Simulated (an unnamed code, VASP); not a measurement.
## BaCuC: VASP beside the unnamed code

One calculation is typed for both programs; each brings its own data sets and cutoff. How far apart do they land? The cell is invented: As first built, before any earlier steps moved the atoms: it takes the BaCuGe structure with some of its atoms replaced by other elements, volume scaled by an estimate. It may not be a known or stable phase. The cell comes out of the VASP series on this material, whose earlier steps may have relaxed, scaled or displaced it; both programs get it as it stands.

Calculated with the unnamed code; plane waves, with VASP 6.6.1 beside it; single point at LDA and band structure at LDA, spin-orbit coupling.

## (1) The starting structure

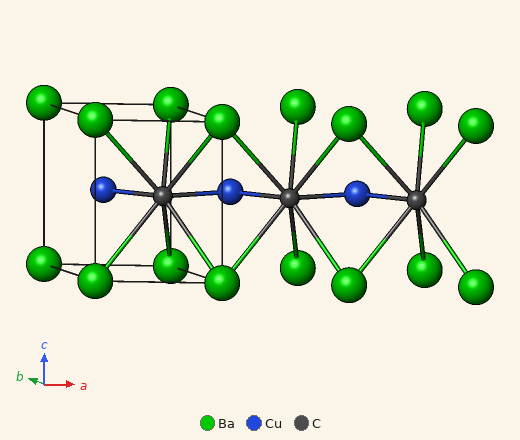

Start, viewed slightly off an axis; barium green, copper blue, carbon dark grey. 3×1×1 cells are drawn. Bonds to atoms that aren't drawn are left out. Some periodic images of atoms are drawn too.

## (2) the unnamed code: single point, LDA

The unnamed code runs on its default PAW (the set named soft_2) files.

With cell and atoms fixed, the geometry can't cause a difference; cores, projectors, grids and the points listed under the comparison can.

input.yaml

```yaml
crystal:
  lattice:
    - [3.5817442111, 7.28e-08, 0.0]
    - [-1.7908724653, 3.1018815743, 0.0]
    - [0.0, 0.0, 4.5716183506]
  atoms:
    - { symbol: Ba, position: [0.0, 0.0, 0.0] }
    - { symbol: Cu, position: [0.33333333, 0.66666667, 0.5] }
    - { symbol: C, position: [0.66666667, 0.33333333, 0.5] }
hamiltonian:
  xc: lda
  pseudopotentials: { kind: paw }
kpoints:
  mp_grid: { grid: [9, 9, 6] }
scf:
  occupations: { method: fermi_dirac, width: 0.05 }
  n_extra_bands: 4
output:
  forces: true
  stress: true
  eigenvalues: true
```

Run with:

```bash
$ dft run input.yaml --threads 2 --pin off --max-ram 4608MiB --backend cpu --events-out ev --progress --plain --runs-dir out
```

Numbers of over 12 decimals in the logs are rounded to 6 here.

Log:

```text
Warning: the atoms were moved onto the symmetric positions of the space group found under crystal.symmetry.tolerance 1.0e-5 (fractional; no operation is sought that the atoms, as they stand in a round, miss by more than twice it, and no atom is moved by as much as it), and the run uses the moved positions. Before a round's move an operation carried an atom to 3.58e-8 Å from where it should land, the largest such dist [...]
scf.n_extra_bands = 4 over 17 filled bands (N_el = 33.0): the run solves 21 bands
Engine: dft, aarch64-unknown-linux-gnu
Pseudopotentials: kind: paw
Pseudopotential: Ba, paw, valence charge 10, recommended cutoff 420 eV (normal), Ba.paw
Pseudopotential: Cu, paw, valence charge 19, recommended cutoff 420 eV (normal), Cu.paw
Pseudopotential: C, paw, valence charge 4, recommended cutoff 420 eV (normal), C.paw
Functional definition: SPW92
  exchange = slater_x
  correlation = pw_c
Crystal: 3 atoms, lattice volume = 50.791 Å³
Basis set: ecut = 420 eV, 993 PW (Γ)
Bands: 21, of which v1, the nominal top of the filled ones, is band 17 counted from 1 (16 counted from 0)
Symmetry: 12 space group operations
Space group: P-6m2 (ITA 187), of the structure as read, at distance tolerance 3.7e-5 Å
k-points: 48 of 486 (time reversal used)
Non-local potential: Ba, projectors of the file, l = 0: 3, l = 1: 2, l = 2: 2, l = 3: 2
Non-local potential: Cu, projectors of the file, l = 0: 3, l = 1: 2, l = 2: 3, l = 3: 1
Non-local potential: C, projectors of the file, l = 0: 2, l = 1: 2, l = 2: 1
PAW form: soft (Blöchl's): semilocal exchange-correlation on the pseudo side does not see the compensation charge
PAW frozen core: Ba, regenerated for the run's functional, and the local potential with it (the file was generated under x = pbe(κ = 0.804, μ = 0.219515), c = pbe(β = 0.066725))
PAW frozen core: Cu, regenerated for the run's functional, and the local potential with it (the file was generated under x = pbe(κ = 0.804, μ = 0.219515), c = pbe(β = 0.066725))
PAW frozen core: C, regenerated for the run's functional, and the local potential with it (the file was generated under x = pbe(κ = 0.804, μ = 0.219515), c = pbe(β = 0.066725))
PAW one-centre angular grid: Ba, 194 points (default); XC on 64 Gauss nodes
PAW one-centre angular grid: Cu, 590 points (default); XC on 64 Gauss nodes
PAW one-centre angular grid: C, 110 points (default); XC on 64 Gauss nodes
Initial density: superposition of atomic densities (neutral atoms: chi_scale 0, normalization atom), corrected by the library's trained network
Initial wavefunctions: pseudopotential atomic-orbital guess
Functional: x = slater, c = lda
SCF iter   1: F=—  HF=-12576.587720 eV  |F-HF|=—  |Δ(HF+E_count)|=         —  Δρ=8.83e-3  dr2=6.89e-2  ethr=1.77e-3  ⟨swp⟩=7.3  Hψ=6029  notcnv=0
preconditioner: auto → Kerker (q_TF=auto, 2.539 Å⁻¹)  [metal: Δε(μ)=0.004 eV  Ē_g=9.427 eV  σ=0.050 eV  W_gap=0.02  n_scr=20 (ndim 8)  ℏωp=25.0 eV  f_vac=0.000  D(μ)=2.15/eV (n_scr^D=22)]
SCF iter   2: F=—  HF=-12576.574863 eV  |F-HF|=—  |Δ(HF+E_count)|=   1.29e-2  Δρ=5.08e-3  dr2=3.01e-2  ethr=2.09e-4  ⟨swp⟩=2.0  Hψ=1680  notcnv=0  defer=2
SCF iter   3: F=—  HF=-12576.566307 eV  |F-HF|=—  |Δ(HF+E_count)|=   8.56e-3  Δρ=1.63e-3  dr2=1.30e-3  ethr=9.13e-5  ⟨swp⟩=2.4  Hψ=1800  notcnv=0  defer=2
SCF iter   4: F=—  HF=-12576.566132 eV  |F-HF|=—  |Δ(HF+E_count)|=   1.75e-4  Δρ=8.40e-4  dr2=4.02e-4  ethr=3.93e-6  ⟨swp⟩=2.0  Hψ=1707  notcnv=0  defer=2
SCF iter   5: F=—  HF=-12576.566012 eV  |F-HF|=—  |Δ(HF+E_count)|=   1.20e-4  Δρ=5.06e-4  dr2=1.01e-4  ethr=1.22e-6  ⟨swp⟩=2.0  Hψ=1776  notcnv=0  defer=2
SCF iter   6: F=—  HF=-12576.565997 eV  |F-HF|=—  |Δ(HF+E_count)|=   1.46e-5  Δρ=8.88e-5  dr2=5.79e-6  ethr=3.07e-7  ⟨swp⟩=2.1  Hψ=1644  notcnv=0  defer=2
SCF iter   7: F=—  HF=-12576.565999 eV  |F-HF|=—  |Δ(HF+E_count)|=   2.22e-6  Δρ=3.70e-5  dr2=5.59e-7  ethr=1.75e-8  ⟨swp⟩=2.0  Hψ=1642  notcnv=0  defer=2
SCF iter   8: F=-12576.565999 eV  HF=-12576.565999 eV  |F-HF|=1.10e-8  |Δ(HF+E_count)|=   4.72e-8  Δρ=7.91e-6  dr2=3.54e-8  ethr=3.03e-10  ⟨swp⟩=7.5  Hψ=4975  notcnv=0
SCF 1 converged in 8 iterations: F = -12576.565999 eV  dr2 = 3.54e-8
  greatest PAW one-centre occupation: 1.000 electrons in one spin orbital (limit 2), on the Cu atom at site 1 (counted from 0), in its partial waves of l = 0
SCF converged after 8 iterations
Free energy (F): -12576.565999 eV
Harris-Foulkes:  -12576.565999 eV  (|F-HF|=1.10e-8)
Internal energy: -12576.552246 eV  (E = F + TS)
E sigma→0 (E₀):  -12576.559123 eV
Entropy (-TS):   -0.013753 eV (-4.584 meV/atom)
Fermi energy:    12.495562 eV
--- Per-component energies (eV) ---
  E_band       = -423.239970
  E_kinetic    = 555.589680
  E_local      = -5831.327459  (includes V_loc(G=0)·N_el)
  E_nonlocal   = 477.025170
  E_hartree    = 2587.684824
  E_xc         = -304.790972
  E_vxc        = -312.198043  (∫ρ·V_xc dr)
  E_paw        = -6736.819831  (= ΣΔE_a)
  E_vpaw       = -487.711585  (= ΣTr[D̂ρ^β])
  E_aug_tail   = 0.000204  (compensation charges beyond the density's cutoff)
  E_ewald      = -3324.708871
  E_core_change = 0.795008  (= ΣΔE_core)
  E_smearing   = -0.013753  (= −TS)
  E_closure    = 0.000000  (closes the sum)
  Σ components = -12576.565999   (vs F -12576.565999, Δ=0.00e0)
--- Forces (eV/Å), atoms counted from 1 ---
  atom   1  Ba     0.00000000    -0.00000000     0.00000000
  atom   2  Cu    -0.00000000    -0.00000000     0.00000000
  atom   3  C      0.00000000     0.00000000     0.00000000
  max |Σ_I F_I| component: 1.67e-16 eV/Å
--- Stress (GPa, compression-positive) ---
       -1.994508       0.000000       0.000000
        0.000000      -1.994508       0.000000
        0.000000       0.000000      -2.178608
  P = ⅓ Tr σ = -2.0559 GPa (-20.559 kbar)
--- Band table (eV; the first three rows and the last of 48) ---
  k-point 0: bands = [... 13 lower, 9.3756, 12.1900, 13.0869, 13.7079, 13.7079, 15.4923, 16.8277, 16.8278]
  k-point 1: bands = [... 13 lower, 9.3784, 11.4746, 13.5073, 13.8191, 13.8191, 15.7789, 16.5692, 16.5692]
  k-point 2: bands = [... 13 lower, 9.3795, 10.4059, 14.0007, 14.0866, 14.0866, 16.1380, 16.1380, 16.4318]
  k-point 47: bands = [... 13 lower, 9.2815, 9.9939, 10.9855, 12.6794, 14.6980, 17.4393, 17.8628, 18.0554]
```

It took 5.5 s on 2 threads of Arm Neoverse N1, shared host; peak memory 0.35 GiB; 10 s of CPU time.

The run ends at a pressure of -2.06 GPa.

## (3) VASP: single point, LDA

The same cell, functional (in two slightly different forms), mesh and smearing now go to VASP, with its own data sets and cutoff.

Lines of VASP's logs that name or quote its potential files are left out.

INCAR

```
SYSTEM = BaCuC
PREC = Accurate
ENCUT = 520
EDIFF = 1E-06
NELM = 100
ISMEAR = -1
SIGMA = 0.05
LREAL = .FALSE.
ALGO = Normal
GGA = CA
NBANDS = 18
LASPH = .TRUE.
LORBIT = 11
LWAVE = .FALSE.
LCHARG = .TRUE.
ISIF = 2
LELF = .TRUE.
LVHAR = .TRUE.
```

POSCAR

```
BaCuC
1.0
    3.5817442111      0.0000000728      0.0000000000
   -1.7908724653      3.1018815743      0.0000000000
    0.0000000000      0.0000000000      4.5716183506
Ba Cu C
1 1 1
Direct
    0.0000000000      0.0000000000      0.0000000000
    0.3333333300      0.6666666700      0.5000000000
    0.6666666700      0.3333333300      0.5000000000
```

KPOINTS

```
Automatic mesh
0
Gamma
9 9 6
0 0 0
```

The projector-augmented-wave data sets are Ba_sv, Cu and C (LDA family, release 64).

Run with:

```bash
$ mpirun -np 1 vasp_std
```

Log:

```text
[banner, memory and clock lines left out]
running    1 mpi-ranks, on    1 nodes
 distrk:  each k-point on    1 cores,    1 groups
 distr:  one band on    1 cores,    1 groups

 POSCAR found type information on POSCAR BaCuC
 POSCAR found :  3 types and       3 ions
 LDA part: xc-table for (Slater(with rela. corr.)+CA(PZ))
 , standard interpolation
 POSCAR, INCAR and KPOINTS ok, starting setup
 FFT: planning ... GRIDC
 FFT: planning ... GRID_SOFT
 FFT: planning ... GRID
 WAVECAR not read
 entering main loop
       N       E                     dE             d eps       ncg     rms          rms(c)
DAV:   1     0.179586685128E+03    0.17959E+03   -0.11823E+04  1730   0.165E+03
DAV:   2    -0.342832237768E+01   -0.18302E+03   -0.17601E+03  1880   0.337E+02
DAV:   3    -0.190805615538E+02   -0.15652E+02   -0.15060E+02  2438   0.104E+02
DAV:   4    -0.197596632547E+02   -0.67910E+00   -0.67356E+00  2620   0.190E+01
DAV:   5    -0.197797084225E+02   -0.20045E-01   -0.20021E-01  2528   0.266E+00    0.209E+01
DAV:   6    -0.250268629651E+02   -0.52472E+01   -0.17329E+02  2272   0.272E+02    0.171E+01
DAV:   7    -0.158152264917E+02    0.92116E+01   -0.24002E+01  2200   0.176E+02    0.655E+00
DAV:   8    -0.152423557789E+02    0.57287E+00   -0.83482E+00  2382   0.584E+01    0.359E+00
DAV:   9    -0.152702406668E+02   -0.27885E-01   -0.22052E+00  2304   0.346E+01    0.204E+00
DAV:  10    -0.151925133411E+02    0.77727E-01   -0.38905E-01  2176   0.157E+01    0.179E-01
DAV:  11    -0.151949659335E+02   -0.24526E-02   -0.29871E-02  2046   0.110E+00    0.128E-01
DAV:  12    -0.151952113316E+02   -0.24540E-03   -0.32963E-03  2730   0.132E+00    0.128E-01
DAV:  13    -0.151949029106E+02    0.30842E-03   -0.18620E-03  2396   0.100E+00    0.142E-02
DAV:  14    -0.151949116002E+02   -0.86896E-05   -0.10378E-04  2688   0.743E-02    0.176E-02
DAV:  15    -0.151949065506E+02    0.50496E-05   -0.14121E-05  2594   0.901E-02    0.335E-03
DAV:  16    -0.151949063875E+02    0.16308E-06   -0.11375E-06  1150   0.191E-02
   1 F= -.15194906E+02 E0= -.15188444E+02  d E =-.129252E-01
```

OUTCAR, selected parts (step 3):

```text
ion  position               nearest neighbor table
   1  0.000  0.000  0.000-   3 3.08   3 3.08   2 3.08   2 3.08   2 3.08   3 3.08   2 3.08   3 3.08
                             3 3.08   3 3.08   2 3.08   2 3.08
   2  0.333  0.667  0.500-   3 2.07   3 2.07   3 2.07   1 3.08   1 3.08   1 3.08   1 3.08   1 3.08
                             1 3.08
   3  0.667  0.333  0.500-   2 2.07   2 2.07   2 2.07   1 3.08   1 3.08   1 3.08   1 3.08   1 3.08
                             1 3.08

  LATTYP: Found a hexagonal cell.
 ALAT       =     3.5817442111
 C/A-ratio  =     1.2763665078

 Subroutine GETGRP returns: Found 12 space group operations
 (whereof 12 operations were pure point group operations)

The static configuration has the point symmetry D_3h.

 Found     48 irreducible k-points:

   k-points           NKPTS =     48   k-points in BZ     NKDIM =     48   number of bands    NBANDS=     18

   dimension x,y,z NGX =    28 NGY =   28 NGZ =   36
   dimension x,y,z NGXF=    56 NGYF=   56 NGZF=   72

   ENCUT  =  520.0 eV  38.22 Ry    6.18 a.u.   6.66  6.66  8.50*2*pi/ulx,y,z

   NELECT =      25.0000    total number of electrons

 k-points in reciprocal lattice and weights: Automatic mesh
   0.00000000  0.00000000  0.00000000       0.002
   0.11111111  0.00000000  0.00000000       0.012
   0.22222222  0.00000000  0.00000000       0.012
   0.33333333  0.00000000  0.00000000       0.012
   0.44444444  0.00000000  0.00000000       0.012
   0.11111111  0.11111111  0.00000000       0.012
   0.22222222  0.11111111  0.00000000       0.025
   0.33333333  0.11111111  0.00000000       0.025
   0.44444444  0.11111111  0.00000000       0.012
[...]
0.33333333  0.22222222  0.50000000       0.025
   0.33333333  0.33333333  0.50000000       0.004

 average (electrostatic) potential at core
       1 -33.5766       2 -67.4311       3 -53.5975

 E-fermi :   4.9117

 k-point     1 :       0.0000    0.0000    0.0000
  band No.  band energies     occupation
    ...
      7       0.6820      2.00000
      8       1.3730      2.00000
      9       1.7734      2.00000
     10       1.7734      2.00000
     11       4.6411      1.99112
     12       5.4349      0.00006
     13       6.0875      0.00000
     14       6.0875      0.00000
     15       8.1355      0.00000
     16       9.1983      0.00000
    ...

 k-point     2 :       0.1111    0.0000    0.0000
  band No.  band energies     occupation
    ...
      7       0.7574      2.00000
      8       1.4616      2.00000
      9       1.7451      2.00000
     10       1.7592      2.00000
     11       4.4604      1.99976
     12       5.3415      0.00037
     13       5.8102      0.00000
     14       6.0395      0.00000
     15       8.6573      0.00000
     16       8.9452      0.00000
    ...

 k-point     3 :       0.2222    0.0000    0.0000
  band No.  band energies     occupation
    ...
      8       1.5961      2.00000
      9       1.6249      2.00000
     10       1.7234      2.00000
     11       4.1087      2.00000
     12       4.1847      2.00000
     13       5.7328      0.00000
     14       6.2835      0.00000
     15       8.4397      0.00000
     16      10.0104      0.00000
     17      10.0632      0.00000
    ...

  Total       -0.0093326     -0.0093326     -0.0399320      0.0000000     -0.0000000     -0.0000000
  in kB       -0.2943888     -0.2943888     -1.2596258      0.0000000     -0.0000000     -0.0000000
  external PRESSURE =      -0.6161345 kB  Pullay stress =       0.0000000 kB

  energy-cutoff  :      520.00
  volume of cell :       50.79
      direct lattice vectors                 reciprocal lattice vectors
     3.581744211  0.000000073  0.000000000     0.279193580  0.161192516  0.000000000
    -1.790872465  3.101881574  0.000000000    -0.000000007  0.322384967  0.000000000
     0.000000000  0.000000000  4.571618351     0.000000000  0.000000000  0.218740919

 POSITION                                       TOTAL-FORCE (eV/Angst)
 -----------------------------------------------------------------------------------
      0.00000      0.00000      0.00000         0.000000     -0.000000      0.000000
     -0.00000      2.06792      2.28581        -0.000000     -0.000000      0.000000
      1.79087      1.03396      2.28581         0.000000      0.000000      0.000000
 -----------------------------------------------------------------------------------
    total drift:                                0.000003     -0.000001      0.000000

  FREE ENERGIE OF THE ION-ELECTRON SYSTEM (eV)
  ---------------------------------------------------
  free  energy   TOTEN  =       -15.1949063875 eV

  energy  without entropy=      -15.1819811669  energy(sigma->0) =      -15.18844378

 total charge
# of ion       s       p       d       tot
------------------------------------------
    1        2.040   5.558   0.541   8.139
    2        0.539   0.442   9.116  10.097
    3        0.870   1.325   0.000   2.194
--------------------------------------------------
tot          3.449   7.325   9.657  20.430

[... 3 further parts left out ...]
```

The run ends at a pressure of -0.06 GPa.

## (4) Differences

Known differences besides the PAW data sets themselves: the two LDA forms differ slightly; the data sets hold 33 valence electrons in the unnamed code (default PAW (the set named soft_2) files) and 25 in VASP; the cutoff is 420 eV in the unnamed code and 520 eV in VASP; the unnamed code makes its cores anew for this functional, VASP keeps those of its LDA data sets. Total energies have different zeros and are not compared.

The two programs side by side:

| quantity | unnamed code | VASP | difference |
| --- | --- | --- | --- |
| pressure (GPa) | -2.06 | -0.06 | -1.99 |

The unnamed code's pressure holds a Pulay correction of 0.16 GPa; VASP's holds none.

## (5) What moves the difference

The difference is large enough to ask for its cause, so further runs change the set-up of one program at a time, as the table lists.

| run | difference in pressure (GPa) |
| --- | --- |
| as above | -2.0 |
| cores kept as stored, as VASP does, whose cores stay as stored | -1.9 |
| unnamed code's larger PAW set (cutoff 1050 eV) | -2.0 |
| norm-conserving potentials (cutoff 1252 eV) | -2.1 |

Wall times of the further runs, in the table's order: the unnamed code 7.1 s, the unnamed code 22 s and the unnamed code 34 s, on 2 threads of Arm Neoverse N1, shared host.

## (6) the unnamed code: band structure, LDA, spin-orbit coupling

The same path points are solved in both programs, so levels can be compared one by one.

The cell comes out of the VASP series on this material, whose earlier steps may have relaxed, scaled or displaced it; both programs get it as it stands.

input.yaml, the sections that differ from step 2:

```yaml
hamiltonian:
  xc: lda
  pseudopotentials: { kind: paw_fr }
magnetization:
  noncollinear: true
  spin_orbit: true
kpoints:
  mp_grid: { grid: [7, 7, 5] }
  band_path:
    path:
      - [0.0, 0.0, 0.0]
      - [0.13333, 0.0, 0.0]
      - [0.3, 0.0, 0.0]
      - [0.46667, 0.0, 0.0]
      - [0.46667, 0.06667, 0.0]
      - [0.41111, 0.17778, 0.0]
      - [0.35556, 0.28889, 0.0]
      - [0.28889, 0.28889, 0.0]
      - [0.17778, 0.17778, 0.0]
      - [0.06667, 0.06667, 0.0]
      - [0.0, 0.0, 0.03333]
      - [0.0, 0.0, 0.2]
      - [0.0, 0.0, 0.36667]
      - [0.0, 0.0, 0.5]
      - [0.16667, 0.0, 0.5]
      - [0.3, 0.0, 0.5]
      - [0.46667, 0.0, 0.5]
      - [0.46667, 0.06667, 0.5]
      - [0.41111, 0.17778, 0.5]
      - [0.35556, 0.28889, 0.5]
      - [0.28889, 0.28889, 0.5]
      - [0.17778, 0.17778, 0.5]
      - [0.06667, 0.06667, 0.5]
      - [0.5, 0.0, 0.46667]
      - [0.5, 0.0, 0.3]
      - [0.5, 0.0, 0.13333]
      - [0.33333, 0.33333, 0.0]
      - [0.33333, 0.33333, 0.16667]
      - [0.33333, 0.33333, 0.33333]
      - [0.33333, 0.33333, 0.5]
    npoints: 1
scf:
  occupations: { method: fermi_dirac, width: 0.05 }
  n_extra_bands: 14
# crystal, output: as in step 2
```

Run with:

```bash
$ dft run input.yaml --threads 2 --pin off --max-ram 4608MiB --backend cpu --events-out ev --progress --plain --runs-dir out
```

Log:

```text
[...]
non-collinear run that drives no moment, with spin-orbit: no starting moment large enough to seed its density (crystal.atoms[].spin), no starting occupations that ask for one, no magnetisation constraint and no magnetic field, so the semilocal B_xc is pinned to zero
Crystal: 3 atoms, lattice volume = 50.791 Å³
[...]
k-point 1: bands = [... 29 lower, 11.2752, 13.6218, 13.6218, 13.8214, 13.8357, 13.8928, 13.8928, 15.8911, ... 10 higher]
  k-point 2: bands = [... 29 lower, 10.0563, 14.1388, 14.1388, 14.1517, 14.1622, 14.2097, 14.2097, 15.9446, ... 10 higher]
  k-point 23: bands = [... 29 lower, 9.9842, 10.9902, 11.0462, 12.5267, 12.6301, 14.2331, 14.5068, 17.0223, ... 10 higher]
[key lines of the parts left out:]
SCF converged after 14 iterations
Magnetization: |M| = 0.0000 μB,  M = (+0.0000, +0.0000, +0.0000) μB
Free energy (F): -12581.517073 eV
Fermi energy:    12.586746 eV
P = ⅓ Tr σ = -2.1967 GPa (-21.967 kbar)
```

It took 35 s on 2 threads; peak memory 0.54 GiB.

(Part 1 of 2 ends here.)

[Lines on the potential files, build, host, timing and source positions are cut from VASP's logs without a mark.]

[Logs are printed without paths, hosts, clocks, repeated set-up lines and the standing remarks that a program may print on its own settings, such as how far it seeks lower states.]

[Hosts, paths, dates, database ids (printed as entryN), source tags and the programs' standing remarks are cut or masked in the printed files.]
